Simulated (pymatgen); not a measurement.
# From powder lines to a crystal structure

A compound of Be and sulfur in the ratio 1 : 1, with a density of 2.39 g/cm³, gives this powder pattern with X-rays of 0.6199 Å. What is its structure?

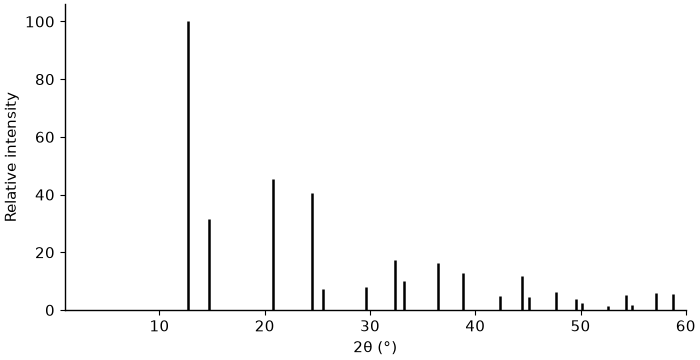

## Solution

1. With X-rays of 0.6199 Å the first seven lines stand at 2θ = 12.71°, 14.69°, 20.83°, 24.47°, 25.58°, 29.62° and 32.35°. Their sin² θ stand to each other as 3, 4, 8, 11, 12, 16 and 19, sums of three squares. Only lines with all indices odd or all even occur, so the lattice is face-centred cubic, with a = 4.850 Å.
2. A formula unit weighs 41.1 g/mol. With the density of 2.39 g/cm³ the cell holds ρa³N_A/M = 4.00 of them, so four.
3. Four Be atoms on a face-centred lattice leave two likely places for the four sulfur atoms: halfway along the edges (rock salt) or at a quarter of the cell's diagonals (zinc blende). In rock salt the two kinds scatter in phase for (200) and in opposite phase for (111); in zinc blende it is (200) that they weaken. Counting electrons, (200) should have about 1.6 times the intensity of (111) in rock salt and 0.30 times in zinc blende. The pattern shows 0.31, so it is zinc blende.

BeS has the zinc blende structure, space group F4̄3m, a = 4.850 Å. Each atom has four neighbours of the other kind at √3a/4 = 2.10 Å. (The pattern is a simulation.)

Measured cost: 5.4 s on 1 thread of Arm Neoverse N1, shared host (pymatgen, X-ray powder pattern, BeS).
